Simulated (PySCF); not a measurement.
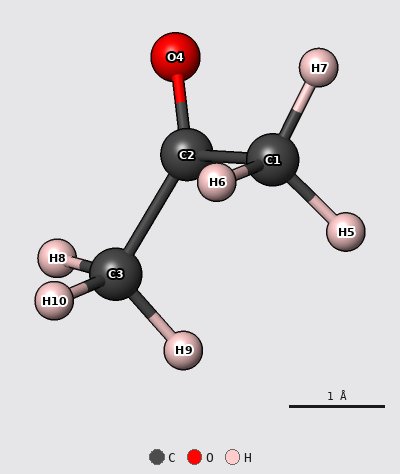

**Figure 1.** The starting structure (ball-and-stick view, seen at a tilt; atoms are numbered from 1 in the order of the input). Bond lengths as drawn: C–C 1.50 Å, C–H 1.09 Å and C–O 1.23 Å.

# Geometry relaxation, with input and output: C$_{3}$H$_{6}$O (part 1 of 3)

- system: C$_{3}$H$_{6}$O
- method: PBE0/def2-TZVP, RKS (PySCF 2.14.0)

The geometry: force field. Figures and captions count atoms from 1; the log counts them from 0 in places.

Input file (job.py)
```python
from pyscf import gto, dft
from pyscf.geomopt.geometric_solver import kernel as optimise

mol = gto.M(
    atom='''
C     -1.262860    -0.110250    -0.250260
C     -0.040230     0.000710     0.619900
C      1.284630     0.109870    -0.085210
O     -0.119880     0.002110     1.847380
H     -1.191540    -1.007880    -0.869370
H     -1.345100     0.778040    -0.881360
H     -2.156140    -0.182850     0.376290
H      2.089450     0.184020     0.651370
H      1.447600    -0.779850    -0.698360
H      1.294060     1.006080    -0.710380
''',
    max_memory=6200,
    verbose=4,
    spin=0,
    basis='def2-tzvp',
    charge=0,
)

mf = dft.RKS(mol, xc='pbe0')
mf.grids.level = 4
mf.conv_tol = 1e-09
converged, mol_eq = optimise(mf, maxsteps=120)
print('converged:', converged)
print(mol_eq.tostring())

mf.reset(mol_eq)
mol = mol_eq
mf.kernel()
e_tot = mf.e_tot
print('E = %.10f Eh' % e_tot)
```

Launch command:
```bash
OMP_NUM_THREADS=4 python job.py
```

Output
```
PySCF version 2.14.0

[INPUT] num. atoms = 10
[INPUT] num. electrons = 32
[INPUT] charge = 0
[INPUT] spin (= nelec alpha-beta = 2S) = 0
[INPUT] symmetry False subgroup None
[INPUT] Mole.unit = angstrom
[INPUT] Symbol           X                Y                Z      unit          X                Y                Z       unit  Magmom
[INPUT]  1 C     -1.262860000000  -0.110250000000  -0.250260000000 AA   -2.386459533668  -0.208342305233  -0.472922859934 Bohr   0.0
[INPUT]  2 C     -0.040230000000   0.000710000000   0.619900000000 AA   -0.076023681991   0.001341705548   1.171441224618 Bohr   0.0
[INPUT]  3 C      1.284630000000   0.109870000000  -0.085210000000 AA    2.427598871400   0.207624209306  -0.161023563074 Bohr   0.0
[INPUT]  4 O     -0.119880000000   0.002110000000   1.847380000000 AA   -0.226540367813   0.003987322123   3.491042247999 Bohr   0.0
[INPUT]  5 H     -1.191540000000  -1.007880000000  -0.869370000000 AA   -2.251684266464  -1.904617166427  -1.642871200913 Bohr   0.0
[INPUT]  6 H     -1.345100000000   0.778040000000  -0.881360000000 AA   -2.541870610152   1.470282513957  -1.665529017147 Bohr   0.0
[INPUT]  7 H     -2.156140000000  -0.182850000000   0.376290000000 AA   -4.074514086220  -0.345536421877   0.711085043413 Bohr   0.0
[INPUT]  8 H      2.089450000000   0.184020000000   0.651370000000 AA    3.948488250972   0.347747401442   1.230910905758 Bohr   0.0
[INPUT]  9 H      1.447600000000  -0.779850000000  -0.698360000000 AA    2.735567537920  -1.473702918242  -1.319709136351 Bohr   0.0
[INPUT] 10 H      1.294060000000   1.006080000000  -0.710380000000 AA    2.445418988755   1.901215659402  -1.342423644369 Bohr   0.0

nuclear repulsion = 119.338752508684
number of shells = 68
number of NR pGTOs = 232
number of NR cGTOs = 160
basis = def2-tzvp
ecp = {}
Create scanner for <class 'pyscf.grad.rks.Gradients'>
Create scanner for <class 'pyscf.dft.rks.RKS'>

#|     Arguments passed to driver run_optimizer():      |#
customengine              <pyscf.geomopt.geometric_solver.PySCFEngine object>
maxiter                   120
----------------------------------------------------------
Custom engine selected.
Bonds will be generated from interatomic distances less than 1.20 times sum of covalent radii
30 internal coordinates being used (instead of 30 Cartesians)
Internal coordinate system (atoms numbered from 1):
Distance 1-2
Distance 1-5
Distance 1-6
Distance 1-7
Distance 2-3
Distance 2-4
Distance 3-8
Distance 3-9
Distance 3-10
Angle 2-1-5
Angle 2-1-6
Angle 2-1-7
Angle 5-1-6
Angle 5-1-7
Angle 6-1-7
Angle 1-2-4
Angle 3-2-4
Angle 2-3-8
Angle 2-3-9
Angle 2-3-10
Angle 8-3-9
Angle 8-3-10
Angle 9-3-10
Out-of-Plane 2-1-3-4
Dihedral 5-1-2-3
Dihedral 5-1-2-4
Dihedral 6-1-2-3
Dihedral 6-1-2-4
Dihedral 7-1-2-3
Dihedral 7-1-2-4
Dihedral 1-2-3-8
Dihedral 1-2-3-9
Dihedral 1-2-3-10
Dihedral 4-2-3-8
Dihedral 4-2-3-9
Dihedral 4-2-3-10
Translation-X 1-10
Translation-Y 1-10
Translation-Z 1-10
Rotation-A 1-10
Rotation-B 1-10
Rotation-C 1-10
<class 'geometric.internal.Distance'> : 9
<class 'geometric.internal.Angle'> : 14
<class 'geometric.internal.OutOfPlane'> : 1
<class 'geometric.internal.Dihedral'> : 12
<class 'geometric.internal.TranslationX'> : 1
<class 'geometric.internal.TranslationY'> : 1
<class 'geometric.internal.TranslationZ'> : 1
<class 'geometric.internal.RotationA'> : 1
<class 'geometric.internal.RotationB'> : 1
<class 'geometric.internal.RotationC'> : 1
> ===== Optimization Info: ====
> Job type: Energy minimization
> Maximum number of optimization cycles: 120
> Initial / maximum trust radius (Angstrom): 0.100 / 0.300
> Convergence Criteria:
> Will converge when all 5 criteria are reached:
>  |Delta-E| < 1.00e-06
>  RMS-Grad  < 3.00e-04
>  Max-Grad  < 4.50e-04
>  RMS-Disp  < 1.20e-03
>  Max-Disp  < 1.80e-03
> === End Optimization Info ===

Geometry optimization cycle 1
Cartesian coordinates (Angstrom)
 Atom        New coordinates             dX        dY        dZ
   C  -1.262860  -0.110250  -0.250260    0.000000  0.000000  0.000000
   C  -0.040230   0.000710   0.619900    0.000000  0.000000  0.000000
   C   1.284630   0.109870  -0.085210    0.000000  0.000000  0.000000
   O  -0.119880   0.002110   1.847380    0.000000  0.000000  0.000000
   H  -1.191540  -1.007880  -0.869370    0.000000  0.000000  0.000000
   H  -1.345100   0.778040  -0.881360    0.000000  0.000000  0.000000
   H  -2.156140  -0.182850   0.376290    0.000000  0.000000  0.000000
   H   2.089450   0.184020   0.651370    0.000000  0.000000  0.000000
   H   1.447600  -0.779850  -0.698360    0.000000  0.000000  0.000000
   H   1.294060   1.006080  -0.710380    0.000000  0.000000  0.000000

WARN: Mole.unit (angstrom) is changed to Bohr

New geometry
   1 C     -1.262860000000  -0.110250000000  -0.250260000000 AA   -2.386459533668  -0.208342305233  -0.472922859934 Bohr
   2 C     -0.040230000000   0.000710000000   0.619900000000 AA   -0.076023681991   0.001341705548   1.171441224618 Bohr
   3 C      1.284630000000   0.109870000000  -0.085210000000 AA    2.427598871400   0.207624209306  -0.161023563074 Bohr
   4 O     -0.119880000000   0.002110000000   1.847380000000 AA   -0.226540367813   0.003987322123   3.491042247999 Bohr
   5 H     -1.191540000000  -1.007880000000  -0.869370000000 AA   -2.251684266464  -1.904617166427  -1.642871200913 Bohr
   6 H     -1.345100000000   0.778040000000  -0.881360000000 AA   -2.541870610152   1.470282513957  -1.665529017147 Bohr
   7 H     -2.156140000000  -0.182850000000   0.376290000000 AA   -4.074514086220  -0.345536421877   0.711085043413 Bohr
   8 H      2.089450000000   0.184020000000   0.651370000000 AA    3.948488250972   0.347747401442   1.230910905758 Bohr
   9 H      1.447600000000  -0.779850000000  -0.698360000000 AA    2.735567537920  -1.473702918242  -1.319709136351 Bohr
  10 H      1.294060000000   1.006080000000  -0.710380000000 AA    2.445418988755   1.901215659402  -1.342423644369 Bohr

******** <class 'pyscf.scf.hf.RKS_Scanner'> ********
method = RKS_Scanner
initial guess = minao
damping factor = 0
level_shift factor = 0
DIIS = <class 'pyscf.scf.diis.CDIIS'>
diis_start_cycle = 1
diis_space = 8
diis_damp = 0
SCF conv_tol = 1e-09
SCF conv_tol_grad = None
SCF max_cycles = 50
direct_scf = True
direct_scf_tol = 1e-13
XC library pyscf.dft.libxc version 7.0.0
    S. Lehtola, C. Steigemann, M. J.T. Oliveira, and M. A.L. Marques.,  SoftwareX 7, 1–5 (2018)
XC functionals = pbe0
radial grids:
    Treutler-Ahlrichs [JCP 102, 346 (1995); DOI:10.1063/1.469408] (M4) radial grids

becke partition: Becke, JCP 88, 2547 (1988); DOI:10.1063/1.454033
pruning grids: <function nwchem_prune>
grids dens level: 4
symmetrized grids: False
atomic radii adjust function: <function treutler_atomic_radii_adjust>
small_rho_cutoff = 0
Set gradient conv threshold to 3.16228e-05
Initial guess from minao.
tot grids = 208336
init E= -193.238164026079
  HOMO = -0.340061188352905  LUMO = -0.0954097676170846  gap/eV = 6.65730
cycle= 1 E= -192.867223499642  delta_E= 0.371  |g|= 0.811  |ddm|=  2.2
  HOMO = -0.0866138326909507  LUMO = 0.0293297300787501  gap/eV = 3.15499
cycle= 2 E= -192.420997383928  delta_E= 0.446  |g|= 1.71  |ddm|= 7.84
  HOMO = -0.254634927834548  LUMO = -0.0111151790665964  gap/eV = 6.62651
cycle= 3 E= -192.994736051751  delta_E= -0.574  |g|= 0.167  |ddm|= 6.99
  HOMO = -0.266917844961043  LUMO = -0.0224785021318823  gap/eV = 6.65153
cycle= 4 E= -193.000798295352  delta_E= -0.00606  |g|= 0.0564  |ddm|= 0.167
  HOMO = -0.264531732706256  LUMO = -0.0173275665246138  gap/eV = 6.72677
cycle= 5 E= -193.001518271028  delta_E= -0.00072  |g|= 0.00648  |ddm|= 0.041
  HOMO = -0.264764219299732  LUMO = -0.016747630533505  gap/eV = 6.74888
cycle= 6 E= -193.001525521742  delta_E= -7.25e-06  |g|= 0.00194  |ddm|= 0.00948
  HOMO = -0.26520192054004  LUMO = -0.0170850667058673  gap/eV = 6.75160
cycle= 7 E= -193.001526224825  delta_E= -7.03e-07  |g|= 0.000724  |ddm|= 0.00632
  HOMO = -0.265167515778078  LUMO = -0.0170011197474835  gap/eV = 6.75295
cycle= 8 E= -193.001526337627  delta_E= -1.13e-07  |g|= 5.44e-05  |ddm|= 0.000645
  HOMO = -0.265171348175752  LUMO = -0.0170020592520252  gap/eV = 6.75303
cycle= 9 E= -193.001526338189  delta_E= -5.62e-10  |g|= 1.67e-05  |ddm|= 0.000122
  HOMO = -0.26517566750536  LUMO = -0.0170030918582746  gap/eV = 6.75312
Extra cycle  E= -193.001526338053  delta_E= 1.36e-10  |g|= 3.22e-05  |ddm|= 6.67e-05
converged SCF energy = -193.001526338053

******** <class 'pyscf.grad.rhf.Gradients_Scanner'> for <class 'pyscf.scf.hf.RKS_Scanner'> ********
unit = Eh/Bohr
grid_response = False
--------------- RKS_Scanner gradients ---------------
         x                y                z
0 C     0.0030843052     0.0002111156    -0.0085466854
1 C     0.0022992544    -0.0000410052    -0.0355165519
2 C    -0.0019475402    -0.0002283910    -0.0088766108
3 O    -0.0023159179     0.0000405466     0.0356839357
4 H    -0.0000548455    -0.0023652141     0.0036712301
5 H    -0.0004622584     0.0023666458     0.0036415009
6 H    -0.0027217782    -0.0002263197     0.0011418202
7 H     0.0025508531     0.0002294410     0.0014836140
8 H    -0.0000130245    -0.0023597975     0.0036758960
9 H    -0.0004194885     0.0023731033     0.0036432056
----------------------------------------------
cycle 1: E = -193.001526338  dE = -193.002  norm(grad) = 0.0529575
Step    0 : Gradient = 1.675e-02/3.576e-02 (rms/max) Energy = -193.0015263381
Hessian Eigenvalues: 2.30000e-02 2.30000e-02 2.48101e-02 ... 3.44962e-01 3.44964e-01 9.10604e-01

Geometry optimization cycle 2
Cartesian coordinates (Angstrom)
 Atom        New coordinates             dX        dY        dZ
   C  -1.265070  -0.110372  -0.239827   -0.002210 -0.000122  0.010433
   C  -0.040702   0.000716   0.627352   -0.000472  0.000006  0.007452
   C   1.285476   0.110011  -0.074591    0.000846  0.000141  0.010619
   O  -0.118997   0.002095   1.834095    0.000883 -0.000015 -0.013285
   H  -1.195188  -0.995288  -0.877505   -0.003648  0.012592 -0.008135
   H  -1.346526   0.764907  -0.889324   -0.001426 -0.013133 -0.007964
   H  -2.154505  -0.182653   0.384479    0.001635  0.000197  0.008189
   H   2.086784   0.183841   0.659256   -0.002666 -0.000179  0.007886
   H   1.450048  -0.766735  -0.706117    0.002448  0.013115 -0.007757
   H   1.298716   0.993465  -0.717962    0.004656 -0.012615 -0.007582
New geometry
   1 C     -1.265070267813  -0.110371603076  -0.239826655542 AA   -2.390636334497  -0.208572101743  -0.453206696344 Bohr
   2 C     -0.040702133265   0.000715696764   0.627351708353 AA   -0.076915884557   0.001352470871   1.185522912566 Bohr
   3 C      1.285476461999   0.110010823873  -0.074590555778 AA    2.429198452752   0.207890327858  -0.140955721900 Bohr
   4 O     -0.118996896743   0.002095327938   1.834095475003 AA   -0.224871544517   0.003959595944   3.465938134059 Bohr
   5 H     -1.195188017226  -0.995288299963  -0.877505146586 AA   -2.258578019919  -1.880822301914  -1.658244399943 Bohr
   6 H     -1.346526484198   0.764906798776  -0.889323875260 AA   -2.544566274607   1.445464360505  -1.680578560277 Bohr
   7 H     -2.154504662056  -0.182652757252   0.384478930991 AA   -4.071423745384  -0.345163687102   0.726559880238 Bohr
   8 H      2.086784253796   0.183841333549   0.659255840432 AA    3.943450720730   0.347409770782   1.245812984437 Bohr
   9 H      1.450048434371  -0.766735383366  -0.706116850549 AA    2.740194408316  -1.448919884575  -1.334367459478 Bohr
  10 H      1.298715920369   0.993464877328  -0.717962194553 AA    2.454217403111   1.877376532525  -1.356751915498 Bohr

******** <class 'pyscf.scf.hf.RKS_Scanner'> ********
method = RKS_Scanner
initial guess = minao
damping factor = 0
level_shift factor = 0
DIIS = <class 'pyscf.scf.diis.CDIIS'>
diis_start_cycle = 1
diis_space = 8
diis_damp = 0
SCF conv_tol = 1e-09
SCF conv_tol_grad = None
SCF max_cycles = 50
direct_scf = True
direct_scf_tol = 1e-13
XC library pyscf.dft.libxc version 7.0.0
    S. Lehtola, C. Steigemann, M. J.T. Oliveira, and M. A.L. Marques.,  SoftwareX 7, 1–5 (2018)
XC functionals = pbe0
radial grids:
    Treutler-Ahlrichs [JCP 102, 346 (1995); DOI:10.1063/1.469408] (M4) radial grids

becke partition: Becke, JCP 88, 2547 (1988); DOI:10.1063/1.454033
pruning grids: <function nwchem_prune>
grids dens level: 4
symmetrized grids: False
atomic radii adjust function: <function treutler_atomic_radii_adjust>
small_rho_cutoff = 0
Set gradient conv threshold to 3.16228e-05
tot grids = 208336
init E= -193.021847701311
  HOMO = -0.255178697199206  LUMO = -0.00392733764037345  gap/eV = 6.83690
cycle= 1 E= -193.002678473593  delta_E= 0.0192  |g|= 0.0263  |ddm|= 0.101
  HOMO = -0.271566729255742  LUMO = -0.0166841276383813  gap/eV = 6.93571
cycle= 2 E= -193.002529760174  delta_E= 0.000149  |g|= 0.0404  |ddm|= 0.144
  HOMO = -0.265415802583661  LUMO = -0.0129489748895786  gap/eV = 6.86997
cycle= 3 E= -193.002837434027  delta_E= -0.000308  |g|= 0.00821  |ddm|= 0.0708
  HOMO = -0.265057345811091  LUMO = -0.0120942245968685  gap/eV = 6.88348
cycle= 4 E= -193.002849523437  delta_E= -1.21e-05  |g|= 0.00215  |ddm|= 0.0052
  HOMO = -0.26498879576685  LUMO = -0.0122045145747407  gap/eV = 6.87861
cycle= 5 E= -193.002850441821  delta_E= -9.18e-07  |g|= 0.00022  |ddm|= 0.00127
  HOMO = -0.264953282693607  LUMO = -0.0121653633685561  gap/eV = 6.87871
cycle= 6 E= -193.00285045296  delta_E= -1.11e-08  |g|= 4.66e-05  |ddm|= 0.000328
  HOMO = -0.264945865459296  LUMO = -0.0121613459929897  gap/eV = 6.87862
cycle= 7 E= -193.002850453441  delta_E= -4.81e-10  |g|= 1.56e-05  |ddm|= 6.92e-05
  HOMO = -0.264951234927207  LUMO = -0.0121657764055421  gap/eV = 6.87864
Extra cycle  E= -193.002850453441  delta_E= 1.14e-13  |g|= 1.61e-05  |ddm|= 4.84e-05
converged SCF energy = -193.002850453441

******** <class 'pyscf.grad.rhf.Gradients_Scanner'> for <class 'pyscf.scf.hf.RKS_Scanner'> ********
unit = Eh/Bohr
grid_response = False
--------------- RKS_Scanner gradients ---------------
         x                y                z
0 C     0.0011146800     0.0000859006    -0.0015423778
1 C     0.0004639735    -0.0000084775    -0.0071742007
2 C    -0.0009043741    -0.0000890377    -0.0016743564
3 O    -0.0003007191     0.0000053119     0.0046387021
4 H    -0.0001383520    -0.0005304110     0.0014021882
5 H    -0.0002285891     0.0005174665     0.0013950832
6 H    -0.0003799244    -0.0000324927     0.0000424617
7 H     0.0003709236     0.0000326226     0.0000915395
8 H     0.0000459948    -0.0005144169     0.0014146884
9 H    -0.0000440872     0.0005336672     0.0014076150
----------------------------------------------
cycle 2: E = -193.002850453  dE = -0.00132412  norm(grad) = 0.0094823
Step    1 : Displace = 1.246e-02/1.542e-02 (rms/max) Trust = 1.000e-01 (=) Grad = 2.999e-03/7.189e-03 (rms/max) E (change) = -193.0028504534 (-1.324e-03) Quality = 1.206
Hessian Eigenvalues: 2.30000e-02 2.30000e-02 2.48101e-02 ... 3.44963e-01 3.46412e-01 8.83785e-01
```

The PySCF run behind this (10 atoms in its input) took 1.7 min of wall time on 4 threads of Arm Neoverse V2. The host was shared with other jobs, which can slow a run.
